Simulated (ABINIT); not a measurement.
# Geometry relaxation, with input and output: DySb (part 1 of 2)

System: DySb (2 atoms in the cell).
Method: Kohn-Sham DFT of a periodic cell, PBEsol, JTH PAW PBE v2.0, spin-polarised (ABINIT 10.8.3).

The structure derives from an entry of the Crystallography Open Database.

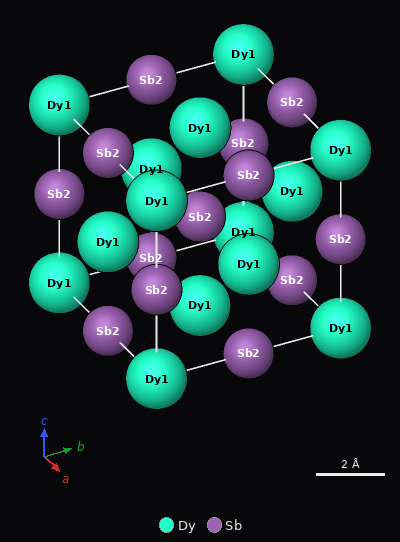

Fig. 1: The structure as given in the input (spheres-only view of the cell 4 times as large as that of the calculation, set on its symmetry axes, seen at an oblique angle; atoms are numbered from 1 in the order of the input). An atom can appear more than once, as a periodic image.

### The input
```
pp_dirpath "./"
pseudos "Dy.GGA_PBE-JTH.xml, Sb.GGA_PBE-JTH.xml"

acell 3*1.0 Angstrom
rprim
     0.0000000000     3.0765000000     3.0765000000
     3.0765000000     0.0000000000     3.0765000000
     3.0765000000     3.0765000000     0.0000000000
ntypat 2
znucl 66 51
natom 2
typat 1 2
chkprim 0
chksymtnons 0
tolsym 1.0e-6
xred
            0.0            0.0            0.0
            1/2            1/2            1/2

ecut 20.0
pawecutdg 40.0
pawxcdev 0
ecutsm 0.5

kptopt 1
ngkpt 6 6 6
nshiftk 1
shiftk 0.0 0.0 0.0

ixc -116133

nband 26
occopt 3
tsmear 0.05 eV

nsppol 2
spinat
     0.0000000000     0.0000000000     5.0000000000
     0.0000000000     0.0000000000     0.0000000000

nstep 80
tolvrs 1.0e-10

iomode 3
prteig 0
prtebands 0
prtwf 0
prtden 0

ionmov 2
optcell 2
ntime 50
tolmxf 2.0e-5
dilatmx 1.08
```

Hardware: 1 thread of Intel Xeon (Granite Rapids), 64 GiB of memory available, shared host.

Launch command:
```bash
abinit run.abi > log 2>&1
```

### Output
```
.Version 10.8.3 of ABINIT
 Symmetries : space group Fm -3 m (#225); Bravais cF (face-center cubic)
================================================================================
 Values of the parameters that define the memory need of the present run
     intxc =       0    ionmov =       2      iscf =      17    lmnmax =      32
     lnmax =       8     mgfft =      36  mpssoang =       4    mqgrid =    3001
     natom =       2  nloc_mem =       2    nspden =       2   nspinor =       1
    nsppol =       2      nsym =      48    n1xccc =       1    ntypat =       2
    occopt =       3   xclevel =       2
       mpw =        2138          nfft =       46656          nkpt =          16
 PAW method is used; the additional fine FFT grid is defined by:
   mgfftf=        54    nfftf =    157464
================================================================================
================================================================================

--------------------------------------------------------------------------------
------------- Echo of variables that govern the present computation ------------
--------------------------------------------------------------------------------
 -outvars: echo values of preprocessed input variables --------
            acell      1.8897261259E+00  1.8897261259E+00  1.8897261259E+00 Bohr
              amu      1.62500000E+02  1.21753000E+02
          chkprim           0
      chksymtnons           0
          dilatmx      1.08000000E+00
             ecut      2.00000000E+01 Hartree
           ecutsm      5.00000000E-01 Hartree
           ionmov           2
              ixc     -116133
         kptrlatt        6    0    0      0    6    0      0    0    6
          kptrlen      4.93312403E+01
            natom           2
            nband          26
            ngfft          36      36      36
          ngfftdg          54      54      54
             nkpt          16
           nspden           2
           nsppol           2
            nstep          80
             nsym          48
            ntime          50
           ntypat           2
           occopt           3
          optcell           2
        pawecutdg      4.00000000E+01 Hartree
         pawxcdev           0
           prtden           0
        prtebands           0
           prteig           0
            prtwf           0
            rprim      0.0000000000E+00  3.0765000000E+00  3.0765000000E+00
                       3.0765000000E+00  0.0000000000E+00  3.0765000000E+00
                       3.0765000000E+00  3.0765000000E+00  0.0000000000E+00
          spgroup         225
           spinat      0.0000000000E+00  0.0000000000E+00  5.0000000000E+00
                       0.0000000000E+00  0.0000000000E+00  0.0000000000E+00
           tolmxf      2.00000000E-05
           tolsym      1.00000000E-06
           tolvrs      1.00000000E-10
           tsmear      1.83746611E-03 Hartree
            typat      1  2
           useylm           1
           xangst      0.0000000000E+00  0.0000000000E+00  0.0000000000E+00
                       3.0765000000E+00  3.0765000000E+00  3.0765000000E+00
            xcart      0.0000000000E+00  0.0000000000E+00  0.0000000000E+00
                       5.8137424264E+00  5.8137424264E+00  5.8137424264E+00
             xred      0.0000000000E+00  0.0000000000E+00  0.0000000000E+00
                       5.0000000000E-01  5.0000000000E-01  5.0000000000E-01
            znucl       66.00000   51.00000

================================================================================

 chkinp: Checking input parameters for consistency.

================================================================================
== DATASET  1 ==================================================================

--- !DatasetInfo
iteration_state: {dtset: 1, }
dimensions: {natom: 2, nkpt: 16, mband: 26, nsppol: 2, nspinor: 1, nspden: 2, mpw: 2138, }
cutoff_energies: {ecut:  20.0, pawecutdg:  40.0, }
electrons: {nelect:   3.50000000E+01, charge:   0.00000000E+00, occopt:   3.00000000E+00, tsmear:   1.83746611E-03, }
meta: {optdriver: 0, ionmov: 2, optcell: 2, iscf: 17, paral_kgb: 0, }
...

 Real(R)+Recip(G) space primitive vectors, cartesian coordinates (Bohr,Bohr^-1):
 R(1)=  0.0000000  5.8137424  5.8137424  G(1)= -0.0860031  0.0860031  0.0860031
 R(2)=  5.8137424  0.0000000  5.8137424  G(2)=  0.0860031 -0.0860031  0.0860031
 R(3)=  5.8137424  5.8137424  0.0000000  G(3)=  0.0860031  0.0860031 -0.0860031
 Unit cell volume ucvol=  3.9300435E+02 bohr^3
 Angles (23,13,12)=  6.00000000E+01  6.00000000E+01  6.00000000E+01 degrees

 Coarse grid specifications (used for wave-functions):

 getcut: wavevector=  0.0000  0.0000  0.0000  ngfft=  36  36  36
         ecut(hartree)=     23.328   => boxcut(ratio)=   2.01385

 Fine grid specifications (used for densities):

 getcut: wavevector=  0.0000  0.0000  0.0000  ngfft=  54  54  54
         ecut(hartree)=     46.656   => boxcut(ratio)=   2.13675

--- Pseudopotential description ------------------------------------------------
- pspini: atom type   1  psp file is ./Dy.GGA_PBE-JTH.xml
 Pseudopotential format is: paw10
 basis_size (lnmax)=  8 (lmn_size= 32), orbitals=   0   0   1   1   2   2   3   3
 Spheres core radius: rc_sph= 2.51562577
 Shapefunction is SIN type: shapef(r)=[sin(pi*r/rshp)/(pi*r/rshp)]**2
 Radius for shape functions =  2.30207917
 Compensation charge density is not taken into account in XC energy/potential

- pspini: atom type   2  psp file is ./Sb.GGA_PBE-JTH.xml
 Pseudopotential format is: paw10
 basis_size (lnmax)=  6 (lmn_size= 18), orbitals=   0   0   1   1   2   2
 Spheres core radius: rc_sph= 2.40089151
 Shapefunction is BESSEL type: shapef(r,l)=aa(1,l)*jl(q(1,l)*r)+aa(2,l)*jl(q(2,l)*r)
 Radius for shape functions =  2.00542650
 Compensation charge density is not taken into account in XC energy/potential

   3.82656969E+03                                ecore*ucvol(ha*bohr**3)
--------------------------------------------------------------------------------

================================================================================

=== [ionmov= 2] Broyden-Fletcher-Goldfarb-Shanno method (forces)
================================================================================

--- Iteration: ( 1/50) Internal Cycle: (1/1)
--------------------------------------------------------------------------------

---SELF-CONSISTENT-FIELD CONVERGENCE--------------------------------------------

--- !BeginCycle
iteration_state: {dtset: 1, itime: 1, icycle: 1, }
solver: {iscf: 17, nstep: 80, nline: 4, wfoptalg: 10, }
tolerances: {tolvrs: 1.00E-10, }
...

     iter   Etot(hartree)      deltaE(h)  residm     nres2   difmagsph maxmagsph
 ETOT  1  -237.24103242026    -2.372E+02 7.687E+00 2.135E+03 3.200E-01 3.200E-01
 ETOT  2  -263.22961512470    -2.599E+01 2.263E+00 4.337E+03 5.172E-01 8.372E-01
 ETOT  3  -240.13670178683     2.309E+01 7.068E+00 2.031E+03 2.379E-01 5.992E-01
 ETOT  4  -232.95707846912     7.180E+00 6.865E-01 6.449E+02 5.891E-01 5.265E-02
 ETOT  5  -256.52279310670    -2.357E+01 3.675E+01 6.047E+03 1.993E-01 2.094E-01
 ETOT  6  -240.36348924484     1.616E+01 9.605E-01 3.702E+03 6.267E-02 2.721E-01
 ETOT  7  -238.01324898360     2.350E+00 2.836E-01 3.330E+03 1.087E-01 3.807E-01
 ETOT  8  -232.50991284850     5.503E+00 2.492E+00 5.522E+02 9.396E-01 1.320E+00
 ETOT  9  -236.83483459150    -4.325E+00 1.762E+01 1.208E+03 1.225E+00 9.582E-02
 ETOT 10  -235.19472516720     1.640E+00 1.264E-01 1.024E+03 2.510E-02 7.232E-02
[... 42 further cycles ...]
 ETOT 53  -232.53848053375     3.422E-08 6.231E-09 2.312E-06 1.865E-04 4.773E+00
 ETOT 54  -232.53848053204     1.710E-09 3.056E-09 1.875E-07 1.939E-04 4.773E+00
 ETOT 55  -232.53848053198     5.755E-11 3.005E-10 3.118E-07 8.685E-05 4.773E+00
 ETOT 56  -232.53848053181     1.741E-10 5.496E-10 1.066E-08 7.958E-05 4.773E+00
 ETOT 57  -232.53848053184    -3.055E-11 3.979E-11 1.359E-08 2.883E-05 4.773E+00
 ETOT 58  -232.53848053185    -6.878E-12 4.920E-12 6.520E-09 3.818E-06 4.773E+00
 ETOT 59  -232.53848053185    -6.338E-12 1.036E-12 9.302E-09 3.813E-06 4.773E+00
 ETOT 60  -232.53848053185     7.731E-12 9.829E-12 1.067E-10 1.095E-05 4.773E+00
 ETOT 61  -232.53848053184     2.615E-12 7.793E-13 2.782E-10 3.305E-06 4.773E+00
 ETOT 62  -232.53848053185    -7.105E-12 2.252E-13 6.753E-11 9.655E-07 4.773E+00

 At SCF step   62       nres2   =  6.75E-11 < tolvrs=  1.00E-10 =>converged.

 Cartesian components of stress tensor (hartree/bohr^3)
  sigma(1 1)= -7.62886861E-07  sigma(3 2)=  0.00000000E+00
  sigma(2 2)= -7.62886861E-07  sigma(3 1)=  0.00000000E+00
  sigma(3 3)= -7.62886861E-07  sigma(2 1)=  0.00000000E+00

--- !ResultsGS
iteration_state: {dtset: 1, itime: 1, icycle: 1, }
comment   : Summary of ground state results
lattice_vectors:
- [  0.0000000,   5.8137424,   5.8137424, ]
- [  5.8137424,   0.0000000,   5.8137424, ]
- [  5.8137424,   5.8137424,   0.0000000, ]
lattice_lengths: [   8.22187,    8.22187,    8.22187, ]
lattice_angles: [ 60.000,  60.000,  60.000, ] # degrees, (23, 13, 12)
lattice_volume:   3.9300435E+02
convergence: {deltae: -7.105E-12, res2:  6.753E-11, residm:  2.252E-13, diffor: null, }
etotal    :  -2.32538481E+02
entropy   :   0.00000000E+00
fermie    :   1.67084728E-01
cartesian_stress_tensor: # hartree/bohr^3
- [ -7.62886861E-07,   0.00000000E+00,   0.00000000E+00, ]
- [  0.00000000E+00,  -7.62886861E-07,   0.00000000E+00, ]
- [  0.00000000E+00,   0.00000000E+00,  -7.62886861E-07, ]
pressure_GPa:   2.2445E-02
xred      :
- [  0.0000E+00,   0.0000E+00,   0.0000E+00, Dy]
- [  5.0000E-01,   5.0000E-01,   5.0000E-01, Sb]
cartesian_forces: # hartree/bohr
- [ -0.00000000E+00,  -0.00000000E+00,  -0.00000000E+00, ]
- [ -0.00000000E+00,  -0.00000000E+00,  -0.00000000E+00, ]
force_length_stats: {min:   0.00000000E+00, max:   0.00000000E+00, mean:   0.00000000E+00, }
...

 Integrated electronic and magnetization densities in atomic spheres:
 ------------------------------------------------------------------------------------------------------------
 Radius=ratsph(iatom), smearing ratsm=  0.0000. Diff(up-dn)=approximate z local magnetic moment.
    Atom    Radius    up_density   dn_density  Total(up+dn)  Diff(up-dn)
    1 Dy   2.51563     6.399209    11.172639     17.571848    -4.773430
    2 Sb   2.40089     6.306021     6.311572     12.617594    -0.005551
 ------------------------------------------------------------------------------------------------------------
  Sum:                12.705231    17.484211     30.189441    -4.778980
 Total magnetization (from the atomic spheres):               -4.778980
 Total magnetization (exact up - dn):                         -4.868015

---OUTPUT-----------------------------------------------------------------------

 Cartesian coordinates (xcart) [bohr]
  0.00000000000000E+00  0.00000000000000E+00  0.00000000000000E+00
  5.81374242635529E+00  5.81374242635529E+00  5.81374242635529E+00
 Reduced coordinates (xred)
  0.00000000000000E+00  0.00000000000000E+00  0.00000000000000E+00
  5.00000000000000E-01  5.00000000000000E-01  5.00000000000000E-01
 Cartesian forces (fcart) [Ha/bohr]; max,rms= 0.00000E+00 0.00000E+00 (free atoms)
 -0.00000000000000E+00 -0.00000000000000E+00 -0.00000000000000E+00
 -0.00000000000000E+00 -0.00000000000000E+00 -0.00000000000000E+00
 Gradient of E wrt nuclear positions in reduced coordinates (gred)
  0.00000000000000E+00  0.00000000000000E+00  0.00000000000000E+00
  0.00000000000000E+00  0.00000000000000E+00  0.00000000000000E+00
 Scale of Primitive Cell (acell) [bohr]
  1.88972612590778E+00  1.88972612590778E+00  1.88972612590778E+00
 Real space primitive translations (rprimd) [bohr]
  0.00000000000000E+00  5.81374242635529E+00  5.81374242635529E+00
  5.81374242635529E+00  0.00000000000000E+00  5.81374242635529E+00
  5.81374242635529E+00  5.81374242635529E+00  0.00000000000000E+00
 Unitary Cell Volume (ucvol) [Bohr^3]=  3.93004348655202E+02
 Angles (23,13,12)= [degrees]
  6.00000000000000E+01  6.00000000000000E+01  6.00000000000000E+01
 Lengths [Bohr]
  8.22187338749552E+00  8.22187338749552E+00  8.22187338749552E+00
 Stress tensor in cartesian coordinates (strten) [Ha/bohr^3]
 -7.62886860593281E-07  0.00000000000000E+00  0.00000000000000E+00
  0.00000000000000E+00 -7.62886860607159E-07  0.00000000000000E+00
  0.00000000000000E+00  0.00000000000000E+00 -7.62886860617568E-07
 Total energy (etotal) [Ha]= -2.32538480531850E+02

--- Iteration: ( 2/50) Internal Cycle: (1/1)
--------------------------------------------------------------------------------

---SELF-CONSISTENT-FIELD CONVERGENCE--------------------------------------------

--- !BeginCycle
iteration_state: {dtset: 1, itime: 2, icycle: 1, }
solver: {iscf: 17, nstep: 80, nline: 4, wfoptalg: 10, }
tolerances: {tolvrs: 1.00E-10, }
...

     iter   Etot(hartree)      deltaE(h)  residm     nres2   difmagsph maxmagsph
 ETOT  1  -232.53848101015    -2.325E+02 1.142E-06 5.425E-04 4.776E+00 4.776E+00
 ETOT  2  -232.53849468713    -1.368E-05 7.051E-08 1.920E-02 2.148E-02 4.755E+00
 ETOT  3  -232.53848037243     1.431E-05 2.639E-05 8.716E-06 1.894E-02 4.774E+00
 ETOT  4  -232.53848056152    -1.891E-07 3.785E-08 5.730E-06 5.422E-04 4.773E+00
 ETOT  5  -232.53848055217     9.350E-09 3.254E-09 9.745E-07 1.585E-04 4.773E+00
 ETOT  6  -232.53848055729    -5.118E-09 6.486E-09 8.231E-06 2.782E-04 4.773E+00
 ETOT  7  -232.53848055126     6.024E-09 6.807E-09 8.548E-07 2.491E-04 4.773E+00
 ETOT  8  -232.53848055131    -4.758E-11 9.478E-11 5.723E-07 1.595E-05 4.773E+00
 ETOT  9  -232.53848055092     3.926E-10 8.953E-10 9.411E-10 9.568E-05 4.773E+00
 ETOT 10  -232.53848055094    -2.450E-11 1.781E-11 2.051E-08 1.325E-05 4.773E+00
 ETOT 11  -232.53848055093     6.935E-12 2.436E-12 8.750E-09 6.383E-06 4.773E+00
 ETOT 12  -232.53848055093     2.728E-12 2.957E-12 1.382E-09 6.465E-06 4.773E+00
 ETOT 13  -232.53848055093     8.811E-13 1.552E-12 1.695E-11 5.257E-06 4.773E+00

 At SCF step   13       nres2   =  1.70E-11 < tolvrs=  1.00E-10 =>converged.

 Cartesian components of stress tensor (hartree/bohr^3)
  sigma(1 1)= -6.39948413E-07  sigma(3 2)=  0.00000000E+00
  sigma(2 2)= -6.39948413E-07  sigma(3 1)=  0.00000000E+00
  sigma(3 3)= -6.39948413E-07  sigma(2 1)=  0.00000000E+00
```

The PBEsol cell relaxation behind this (2 atoms in its input) took 5.8 min of wall time on one thread of Intel Xeon 6975P-C (Granite Rapids). The machine was shared, so the time is rough.
